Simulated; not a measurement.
**Field-gradient calculation, with input and output: SnO₂**

System: SnO₂ (P4₂/mnm, 6 atoms in the cell).
Method: DFT, PBE, plane waves, PAW, spin-polarised.

The structure derives from an entry of the Crystallography Open Database. Figures and captions count atoms from 1; the log counts them from 0 in places.

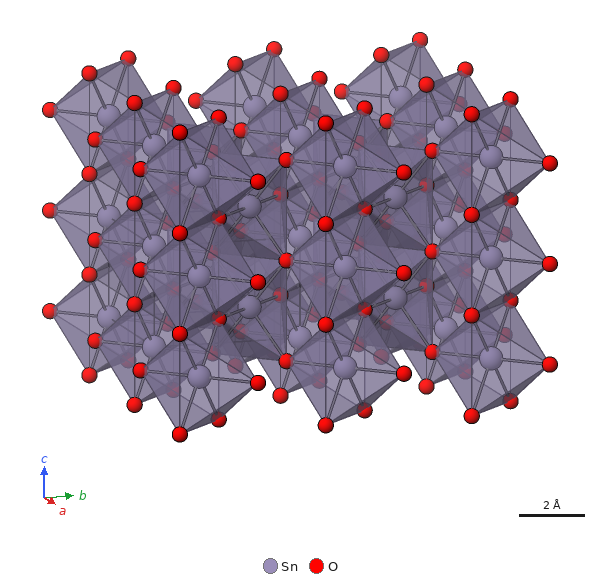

The input geometry (polyhedral view of the cell of the calculation, repeated 2 × 2 × 2, seen slightly off an axis; polyhedra are completed across the faces of the cell).

## Summary

```tsv
quantity	value
outcome	converged
space group (tolerance 0.01 Å)	P4₂/mnm (136)
electrons treated	52
free energy	−14317.8395 eV
Fermi energy	10.168 eV
gap on the k-point mesh	1.28 eV
net moment of the cell	0.00 μB
integrated absolute moment	0.00 μB
pressure	11.08 GPa
field gradient V_zz (10²¹ V/m²)	Sn −5.62, Sn −5.62, O −10.50, O −10.50, O −10.50, O −10.50
largest force (length of the vector)	0.275 eV/Å
hardware	1 thread of Intel Xeon (Granite Rapids), 64 GiB of memory available, shared host
wall time	60 s
peak memory	0.59 GiB
```

## Notes

Settings chosen away from the usual ones: magnetization = {"spin_polarized": true}. Warnings of the run: the field gradients leave out spin–orbit coupling; some starting moments were not kept. The cell is under a pressure of 11.1 GPa at this level, so it is not at its equilibrium volume.

## The input
```yaml
crystal:
  lattice:
    - [4.738, 0.0, 0.0]
    - [0.0, 4.738, 0.0]
    - [0.0, 0.0, 3.1865]
  atoms:
    - { symbol: Sn, position: [0.0, 0.0, 0.0], spin: -2.0 }
    - { symbol: Sn, position: [0.5, 0.5, 0.5], spin: -1.0 }
    - { symbol: O, position: [0.3071, 0.3071, 0.0], spin: 0.5 }
    - { symbol: O, position: [0.1929, 0.8071, 0.5], spin: 1.0 }
    - { symbol: O, position: [0.6929, 0.6929, 0.0], spin: 0.5 }
    - { symbol: O, position: [0.8071, 0.1929, 0.5], spin: -1.0 }
kpoints:
  mp_grid: { grid: [7, 7, 9] }
scf:
  occupations: { method: fermi_dirac, width: 0.02 }
hamiltonian:
  xc: pbe
  pseudopotentials: { kind: paw }
output:
  forces: true
  stress: true
  populations: true
  efg:
    quadrupole_moments_barn: { Sn: -0.132, O: -0.02558 }
    contact_densities: true
magnetization:
  spin_polarized: true
```

Launched with:
```bash
dft run input.yaml --threads 1 --pin off --max-ram 3072MiB --backend cpu --events-out ev --progress --plain --runs-dir out
```

## Log
```
Sn: output.efg is read without spin–orbit coupling, which moves field gradients at and beside such atoms by some per cent and up to a factor of two; PAW files take it under magnetization.noncollinear and magnetization.spin_orbit
Engine: dft, x86_64-unknown-linux-gnu
Pseudopotentials: kind: paw
Pseudopotential: Sn, paw, valence charge 14, recommended cutoff 420 eV (normal), Sn.paw
Pseudopotential: O, paw, valence charge 6, recommended cutoff 420 eV (normal), O.paw
Functional definition: PBE
  parameter kappa = 0.804
  parameter beta = 0.06672455060314922
  exchange = pbe_x(kappa = kappa, mu = beta*pi^2/3)
  correlation = pbe_c(beta = beta)
Crystal: 6 atoms, lattice volume = 71.533 Å³
Basis set: ecut = 420 eV, 1411 PW (Γ), exchange–correlation on 64×64×48 points (8 copies of the dense FFT grid, shifted against one another)
Bands: 35, of which v1, the nominal top of the filled ones, is band 26 counted from 1 (25 counted from 0)
Symmetry: 4 space group operations
Space group: Amm2 (ITA 38), of the structure as read, at distance tolerance 4.2e-5 Å
Magnetic group: BNS 38.187 (UNI 285), of the structure as read, at distance tolerance 4.2e-5 Å
k-points: 80 of 441 (time reversal used)
Non-local potential: Sn, projectors of the file, l = 0: 2, l = 1: 2, l = 2: 2, l = 3: 2
Non-local potential: O, projectors of the file, l = 0: 2, l = 1: 2, l = 2: 1
PAW form: soft (Blöchl's): semilocal exchange-correlation on the pseudo side does not see the compensation charge
PAW one-centre angular grid: Sn, 590 points (default); XC on 64 Gauss nodes
PAW one-centre angular grid: O, 110 points (default); XC on 64 Gauss nodes
Initial density: superposition of atomic densities (chi_scale 0.1, normalization cell, long waves kept (reshape's long-wave potential 0.00 eV rms))
Starting moments: Σ|m| = 6 μB on 6 of 6 sites
Initial wavefunctions: pseudopotential atomic-orbital guess
Functional: x = pbe(κ = 0.804, μ = 0.2195149727645171), c = pbe(β = 0.06672455060314922)
SCF iter   1: F=—  HF=-14317.606222 eV  |F-HF|=—  |Δ(HF+E_count)|=         —  Δρ=1.07e-1 (↑1.07e-1 ↓8.48e-2)  dr2=4.23e0  dr2_m=4.79e0  M=0.000 μB ∫|m|=0.675 μB  β_m=0.30  ethr=3.10e-3  ⟨swp⟩=6.1  Hψ=24840  notcnv=0
preconditioner: auto → Resta (q_TF=auto, 2.587 Å⁻¹)  ε∞=3.1  [insulator: Δε(μ)=1.358 eV  Ē_g=21.598 eV  σ=0.020 eV  W_gap=1.00  n_scr=18 (ndim 8)  ℏωp=31.7 eV  f_vac=0.000  D(μ)=0.00/eV (n_scr^D=0)  ε∞_Penn≈3.1]
spin=Collinear: Resta preconditioning applied to the charge; magnetization (m = ρ↑ − ρ↓) channel mixes plain (no charge-response kernel on spin).
SCF iter   2: F=—  HF=-14317.461628 eV  |F-HF|=—  |Δ(HF+E_count)|=   1.45e-1  Δρ=7.61e-2 (↑7.61e-2 ↓5.75e-2)  dr2=1.44e0  dr2_m=2.47e0  M=0.000 μB ∫|m|=0.536 μB  β_m=0.30  ethr=3.10e-3  ⟨swp⟩=2.7  Hψ=9565  notcnv=0  defer=654
SCF iter   3: F=—  HF=-14317.492301 eV  |F-HF|=—  |Δ(HF+E_count)|=   3.07e-2  Δρ=5.07e-2 (↑5.07e-2 ↓4.10e-2)  dr2=2.12e-1  dr2_m=1.28e0  M=0.000 μB ∫|m|=0.424 μB  β_m=0.30  ethr=2.77e-3  ⟨swp⟩=2.3  Hψ=8132  notcnv=0  defer=654
SCF iter   4: F=—  HF=-14317.633402 eV  |F-HF|=—  |Δ(HF+E_count)|=   1.41e-1  Δρ=3.26e-2 (↑3.16e-2 ↓3.26e-2)  dr2=7.65e-3  dr2_m=6.73e-1  M=0.000 μB ∫|m|=0.331 μB  β_m=0.30  ethr=4.08e-4  ⟨swp⟩=2.8  Hψ=11050  notcnv=0  defer=668
SCF iter   5: F=—  HF=-14317.725396 eV  |F-HF|=—  |Δ(HF+E_count)|=   9.20e-2  Δρ=2.38e-2 (↑2.30e-2 ↓2.38e-2)  dr2=3.85e-3  dr2_m=3.58e-1  M=0.000 μB ∫|m|=0.260 μB  β_m=0.30  ethr=1.47e-5  ⟨swp⟩=2.6  Hψ=9572  notcnv=0  defer=668
SCF iter   6: F=—  HF=-14317.778205 eV  |F-HF|=—  |Δ(HF+E_count)|=   5.28e-2  Δρ=1.71e-2 (↑1.71e-2 ↓1.71e-2)  dr2=2.46e-4  dr2_m=1.92e-1  M=0.000 μB ∫|m|=0.205 μB  β_m=0.30  ethr=7.41e-6  ⟨swp⟩=2.1  Hψ=9956  notcnv=0  defer=668
SCF iter   7: F=—  HF=-14317.804868 eV  |F-HF|=—  |Δ(HF+E_count)|=   2.67e-2  Δρ=1.26e-2 (↑1.26e-2 ↓1.26e-2)  dr2=7.13e-5  dr2_m=1.04e-1  M=0.000 μB ∫|m|=0.161 μB  β_m=0.30  ethr=4.72e-7  ⟨swp⟩=3.0  Hψ=11509  notcnv=0  defer=668
Mixer restart at iter 7: flushing history
spin-set hold released at iteration 7 (site moments contracting): the magnetisation degrees of freedom join the quasi-Newton model from the next iteration; the mixer history was flushed
SCF iter   8: F=—  HF=-14317.819741 eV  |F-HF|=—  |Δ(HF+E_count)|=   1.49e-2  Δρ=9.32e-3 (↑9.29e-3 ↓9.32e-3)  dr2=3.85e-5  dr2_m=5.68e-2  M=0.000 μB ∫|m|=0.126 μB  β_m=0.65  ethr=1.37e-7  ⟨swp⟩=3.0  Hψ=11532  notcnv=0  defer=668
SCF iter   9: F=—  HF=-14317.839222 eV  |F-HF|=—  |Δ(HF+E_count)|=   1.95e-2  Δρ=8.61e-4 (↑8.61e-4 ↓8.45e-4)  dr2=1.57e-6  dr2_m=4.77e-4  M=0.000 μB ∫|m|=0.019 μB  β_m=0.82  ethr=7.41e-8  ⟨swp⟩=4.0  Hψ=14809  notcnv=0  defer=668
SCF iter  10: F=—  HF=-14317.839486 eV  |F-HF|=—  |Δ(HF+E_count)|=   2.64e-4  Δρ=1.87e-4 (↑1.72e-4 ↓1.87e-4)  dr2=1.94e-6  dr2_m=2.06e-5  M=0.000 μB ∫|m|=0.004 μB  β_m=0.91  ethr=3.01e-9  ⟨swp⟩=4.0  Hψ=13995  notcnv=0  defer=666
SCF iter  11: F=—  HF=-14317.839532 eV  |F-HF|=—  |Δ(HF+E_count)|=   4.57e-5  Δρ=4.36e-5 (↑4.16e-5 ↓4.36e-5)  dr2=3.65e-6  dr2_m=2.12e-8  M=0.000 μB ∫|m|=0.000 μB  β_m=0.71  ethr=3.01e-9  ⟨swp⟩=3.0  Hψ=10883  notcnv=0  defer=666
SCF iter  12: F=—  HF=-14317.839531 eV  |F-HF|=—  |Δ(HF+E_count)|=   1.14e-6  Δρ=5.19e-6 (↑5.19e-6 ↓5.02e-6)  dr2=1.64e-8  dr2_m=1.31e-8  M=0.000 μB ∫|m|=0.000 μB  β_m=0.83  ethr=1.92e-10  ⟨swp⟩=9.4  Hψ=32366  notcnv=0
SCF iter  13: F=—  HF=-14317.839531 eV  |F-HF|=—  |Δ(HF+E_count)|=   1.98e-8  Δρ=3.87e-6 (↑3.87e-6 ↓3.06e-6)  dr2=2.61e-8  dr2_m=7.98e-10  M=0.000 μB ∫|m|=0.000 μB  β_m=0.68  ethr=3.16e-11  ⟨swp⟩=4.0  Hψ=15062  notcnv=0
SCF iter  14: F=—  HF=-14317.839531 eV  |F-HF|=—  |Δ(HF+E_count)|=   5.18e-9  Δρ=8.51e-7 (↑5.66e-7 ↓8.51e-7)  dr2=4.65e-10  dr2_m=2.41e-10  M=0.000 μB ∫|m|=0.000 μB  β_m=0.75  ethr=3.16e-11  ⟨swp⟩=3.8  Hψ=13408  notcnv=0
SCF iter  15: F=-14317.839531 eV  HF=-14317.839531 eV  |F-HF|=3.27e-11  |Δ(HF+E_count)|=  3.57e-10  Δρ=2.22e-7 (↑2.22e-7 ↓1.99e-7)  dr2=5.57e-11  dr2_m=1.96e-11  M=0.000 μB ∫|m|=0.000 μB  ethr=1.00e-12  ⟨swp⟩=2.1  Hψ=10207  notcnv=0
SCF 1 converged in 15 iterations: F = -14317.839531 eV  dr2 = 5.57e-11
  greatest PAW one-centre occupation: 0.996 electrons in one spin orbital (limit 2), on the Sn atom at site 0 (counted from 0), in its partial waves of l = 2
```

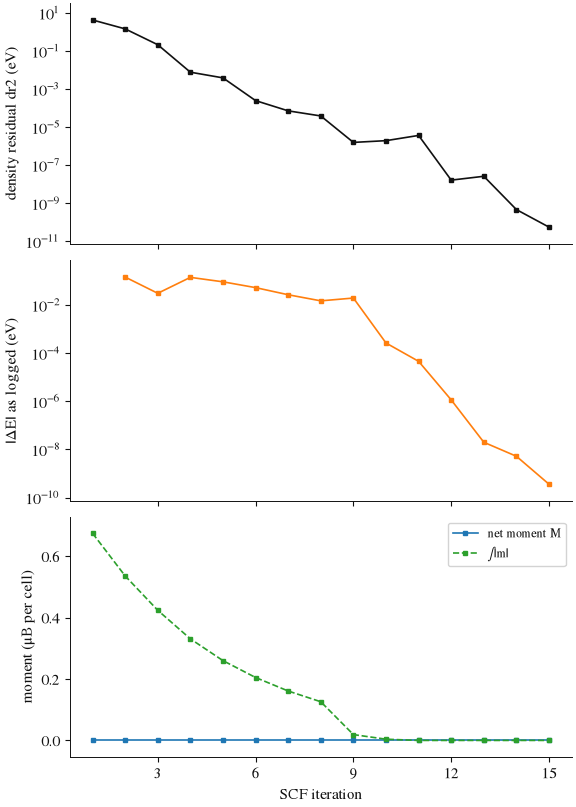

Convergence of the self-consistent field: density residual dr2, size of the energy change and magnetic moment against the SCF iteration. The residual falls almost steadily, with no more than small rises. The net moment stays at 0.0 μB per cell, and ∫|m| falls to zero.

```
WARN: the starting moments were not kept: the SCF closed with an absolute magnetisation of 4.6e-6 μB, where they sum to 6 μB in size (6 sites). That is at most 0.1 of that sum. Measured as dr2_m measures the in/out step, that magnetisation stands 4.0e-12 eV from none, at or under the dr2_threshold of 1.0e-7 eV: it is no larger than a step whose dr2_m would equal this threshold. The system may hold no moment; this SCF shows only that its start led to no more than that. To try another start: raise the starting moments (crystal.atoms[].spin, magnetization.per_species, magnetization.initial_magnetization, or on a non-collinear deck that types none of these the spinor_matrix: blocks that start its atoms; where the total moment is fixed, keep their sum and leave initial_magnetization as it is; typed ones take the place of any that the run laid by itself, positive ones on a crystal's lanthanoids without a Hubbard term where scf.initial_density.shell_occupations: [] is typed) or, if the notice of its spin-set hold's release reads "site moments contracting" or "site moments show no strong build", lengthen the hold (scf.mixing.spin_hold: { on: { confirm: 4 } }). Each may lead to a state that holds a moment. A second SCF, from the converged charge density, with the starting moments and any scf.initial_density.shell_occupations laid on it anew, would have followed, and was not run: the deck does not ask for one (magnetization.retry_lost_moments is false, the default). To let it run, set magnetization.retry_lost_moments: true and run the deck again, where that key's refused combinations let it; where memory then withholds it, that run's warning says so.
SCF converged after 15 iterations
Magnetization: 0.0000 μB (26.0000 up, 26.0000 down)
Absolute magnetization: 0.0000 μB (∫|ρ↑−ρ↓|, with the PAW one-centre terms)
Spin contamination: 0.0000 ħ² per cell (⟨S²⟩ above its minimum at these occupations)
Per-site moments (μB) at R_I (Å): [(9.877996770128232e-8, 0.8462879653530819), (7.320738301053394e-8, 0.8462879653530819), (-2.987088702706654e-7, 0.8462879653530821), (-6.874516921987325e-7, 0.8462879653530819), (-2.9870887049446727e-7, 0.8462879653530819), (-7.894851781869978e-7, 0.8462879653530819)]
Free energy (F): -14317.839531 eV
Harris-Foulkes:  -14317.839531 eV  (|F-HF|=3.27e-11)
Internal energy: -14317.839531 eV  (E = F + TS)
E sigma→0 (E₀):  -14317.839531 eV
Fermi energy:    10.167987 eV
--- Per-component energies (eV) ---
  E_band       = -114.471510
  E_kinetic    = 1085.322360
  E_local      = -2860.959707  (includes V_loc(G=0)·N_el)
  E_nonlocal   = 134.898667
  E_hartree    = 1491.153892
  E_xc         = -1054.969680
  E_vxc        = -564.084338  (∫ρ·V_xc dr)
  E_paw        = -8930.443299  (= ΣΔE_a)
  E_vpaw       = -891.966010  (= ΣTr[D̂ρ^β])
  E_aug_tail   = 0.010015  (compensation charges beyond the density's cutoff)
  E_ewald      = -4182.851779
  E_smearing   = -0.000000  (= −TS)
  E_closure    = -0.000000  (closes the sum)
  Σ components = -14317.839531   (vs F -14317.839531, Δ=0.00e0)
--- Forces (eV/Å), atoms counted from 1 ---
  atom   1  Sn     0.00000096    -0.00000096    -0.00000000
  atom   2  Sn     0.00000057    -0.00000057    -0.00000000
  atom   3  O     -0.19464403    -0.19464418     0.00000000
  atom   4  O      0.19464291    -0.19464291    -0.00000000
  atom   5  O      0.19464418     0.19464403    -0.00000000
  atom   6  O     -0.19464316     0.19464316     0.00000000
  max |Σ_I F_I| component: 1.44e-6 eV/Å
--- Stress (GPa, compression-positive) ---
       10.097459       0.000004      -0.000000
        0.000004      10.097459       0.000000
       -0.000000       0.000000      13.049488
  P = ⅓ Tr σ = 11.0815 GPa (110.815 kbar)
--- PAW observables at the nuclei: V_zz in 10²¹ V/m², potentials from the cell's mean, atoms counted from 1 ---
  atom   1  Sn V_zz =    -5.619447   η = 0.8954   by run symmetry: allowed   C_q = +17.9358 MHz
            electrostatic potential = -8174.639935 V   contact ρ = 1236234.531665 e/Å³   contact ρ_s (e/Å³): all electrons +0.000044, valence +0.000046
  atom   2  Sn V_zz =    -5.619433   η = 0.8954   by run symmetry: allowed   C_q = +17.9358 MHz
            electrostatic potential = -8174.639933 V   contact ρ = 1236234.531673 e/Å³   contact ρ_s (e/Å³): all electrons +0.000029, valence +0.000028
  atom   3  O  V_zz =   -10.499318   η = 0.0987   by run symmetry: allowed   C_q = +6.4941 MHz
            electrostatic potential = -627.293771 V   contact ρ = 2156.921082 e/Å³   contact ρ_s (e/Å³): all electrons -0.000004, valence -0.000005
  atom   4  O  V_zz =   -10.499317   η = 0.0987   by run symmetry: allowed   C_q = +6.4941 MHz
            electrostatic potential = -627.293760 V   contact ρ = 2156.921080 e/Å³   contact ρ_s (e/Å³): all electrons -0.000010, valence -0.000011
  atom   5  O  V_zz =   -10.499318   η = 0.0987   by run symmetry: allowed   C_q = +6.4941 MHz
            electrostatic potential = -627.293771 V   contact ρ = 2156.921082 e/Å³   contact ρ_s (e/Å³): all electrons -0.000004, valence -0.000005
  atom   6  O  V_zz =   -10.499315   η = 0.0987   by run symmetry: allowed   C_q = +6.4941 MHz
            electrostatic potential = -627.293800 V   contact ρ = 2156.921090 e/Å³   contact ρ_s (e/Å³): all electrons -0.000008, valence -0.000010
--- Band table (eV; the first three rows and the last of 160) ---
  k-point 0 ↑: bands = ["-11.5896", "-10.8191", "-10.5293", "-10.5093", "-10.5093", "-10.4208", "-10.3806", "-10.2919", "-10.2588", "-10.2588", "-9.4016", "-7.5708", "-7.5708", "-5.7674", "1.4371", "5.4764", "5.4764", "5.5679", "6.4252", "7.4828", "7.5964", "8.3042", "8.3042", "8.7527", "8.7527", "9.5266", "10.8087", "15.6949", "15.8965", "15.8965", "20.0293", "20.1738", "21.6489", "21.6489", "22.1661"]
  k-point 1 ↑: bands = ["-11.5288", "-10.7413", "-10.6350", "-10.6350", "-10.5067", "-10.4328", "-10.3755", "-10.2923", "-10.2760", "-10.2760", "-9.3411", "-7.3670", "-7.3670", "-5.8612", "1.4224", "5.4656", "5.5924", "5.5924", "6.5063", "6.6544", "7.5108", "7.8295", "7.8295", "8.7898", "8.7898", "9.4231", "11.6022", "15.9540", "16.4207", "16.4207", "19.1678", "20.9995", "21.6006", "21.6006", "22.0356"]
  k-point 2 ↑: bands = ["-11.3645", "-10.9090", "-10.9090", "-10.5813", "-10.4489", "-10.4447", "-10.3618", "-10.3104", "-10.3104", "-10.2941", "-9.1296", "-6.8949", "-6.8949", "-6.1545", "1.4178", "5.2426", "5.3033", "5.8926", "5.8926", "6.7439", "6.9178", "6.9178", "7.1347", "8.7246", "8.7246", "9.1264", "13.0287", "16.4108", "17.6375", "17.6375", "18.5128", "21.4266", "21.4266", "21.5013", "21.7486"]
  k-point 79 ↓: bands = ["-11.3723", "-11.3260", "-10.8502", "-10.7795", "-10.3727", "-10.3719", "-10.3107", "-10.3096", "-10.2724", "-10.2710", "-7.6222", "-7.5278", "-6.1583", "-6.0929", "1.6345", "1.7068", "4.6103", "4.6110", "6.1380", "6.9467", "7.0545", "7.8012", "8.5293", "8.5295", "8.6615", "8.6791", "14.5713", "14.6152", "18.3445", "18.5520", "20.3565", "20.5322", "20.7797", "20.9055", "22.5647"]
--- Löwdin populations: 6 sites ---
  site symbol       q [e]    m [muB]
     0     Sn     12.2482     0.0000
     1     Sn     12.2482     0.0000
     2      O      6.8097    -0.0000
     3      O      6.8097    -0.0000
     4      O      6.8097    -0.0000
     5      O      6.8097    -0.0000
  spilling = 0.005091 (of n_electrons = 52.000000)
```

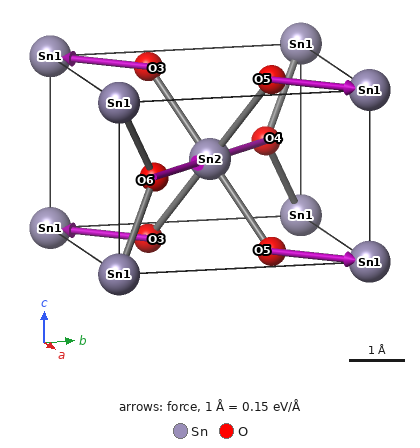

Forces on the atoms as pink arrows (ball-and-stick view of the cell of the calculation, seen slightly off an axis; atoms are numbered from 1 in the order of the input). The largest act on all 4 O atoms (0.28 eV/Å). The geometry is not a stationary point of this energy.
